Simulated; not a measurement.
# TaN (P-6m2): pressure against volume, fitted and tested on a withheld row

System: TaN (P-6m2), 1 N and 1 Ta in the cell. From the study “Phonons of TaN (P-6m2) against volume”.

Method: DFT PBEsol, scalar-relativistic, plane waves, PAW; PAW set soft_1. Settings shared by all rows: cutoff 420 eV. Spin-orbit coupling is left out, which can matter for the heavy elements here. The PAW files were made for PBE; the program adapts parts of them to the functional of the run, but their partial waves stay those of PBE, an approximation that was not tested in this session. Only the zone centre was solved, so an instability at another wavevector cannot show here.

Each row is one cell with its response, relaxed at fixed volume as far as symmetry leaves anything free; energies are extrapolated to zero smearing, and E0 is that at rest; shape and atoms are relaxed in each cell where symmetry leaves them free; all runs use 18×18×16 k points and Methfessel-Paxton smearing of 0.2 eV.

Computed values, one withheld:

```tsv
volume (Å³/atom)	pressure (GPa)
9.5636	47.81
9.7761	36.12
9.9887	25.61
10.201	16.15
10.414	7.64
10.52	3.72
10.626	0.00
10.839	?
11.051	-13.05
11.264	-18.60
```

Q: Choose a law, fit it, and give the withheld pressure (volume = 10.839 Å³/atom).

**Law.** The bulk modulus is B = −dP/d ln V, and it changes with volume, so the pressure is fitted as a parabola in u = ln(V/10.52). In symbols, P = c0 + c1 u + c2 u², with pressure in GPa.

**Fit.** Least squares on 9 rows gives c0 = 3.6618, c1 = -381.944 and c2 = 840.427.

```tsv
volume (Å³/atom)	u	computed	fit	computed − fit
9.5636	-0.095314	47.81	47.701	0.109
9.7761	-0.073338	36.12	36.193	-0.073
9.9887	-0.051824	25.61	25.713	-0.103
10.201	-0.030792	16.15	16.220	-0.070
10.414	-0.010127	7.64	7.616	0.024
10.52	0	3.72	3.662	0.058
10.626	0.010026	0.00	-0.083	0.083
11.051	0.049243	-13.05	-13.108	0.058
11.264	0.068334	-18.60	-18.513	-0.087
```

At V = 10.52, where u = 0, the slope gives B = −dP/d ln V = 382 GPa. The fit crosses zero pressure at u = 0.0098, V = 10.62 Å³/atom.

**Prediction.** At volume = 10.839 Å³/atom, u = 0.029873, so the law predicts -6.998 GPa. The computed value is -6.87 GPa, 0.128 above the prediction. The row lies between fitted rows, so this is an interpolation. The miss is 1.6 times the rms residual of the fit, 0.078.

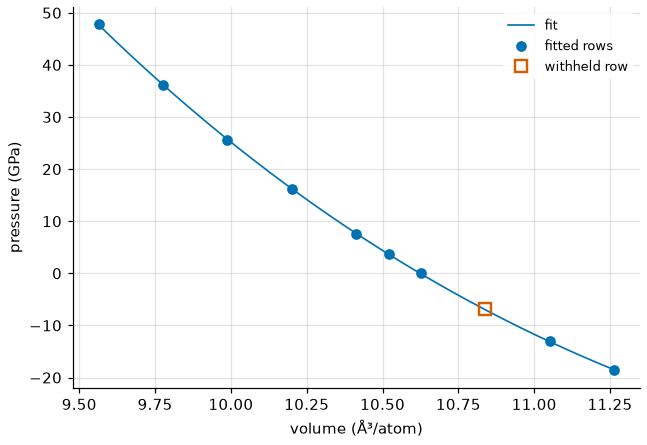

The rows, the fitted law and the withheld row.

Measured cost of this study's runs, whether or not they are used above (PBEsol, TaN, 2 atoms, cutoff 420 eV), all on 4 threads of Intel Xeon at 2.50GHz (Skylake/Cascade Lake), shared host:

| run | k-mesh | runs | wall time |
| --- | --- | --- | --- |
| cell relaxation | 18×18×14 | 1 | 36 s |
| cell relaxation | 18×18×16 | 10 | 30 to 55 s each |
| DFPT phonons | 18×18×16 | 10 | 72 to 89 s each |

[Logs are printed without paths, hosts, clocks, repeated set-up lines and the standing remarks that a program may print on its own settings, such as how far it seeks lower states.]

[Hosts, paths, dates, database ids (printed as entryN), source tags and the programs' standing remarks are cut or masked in the printed files.]
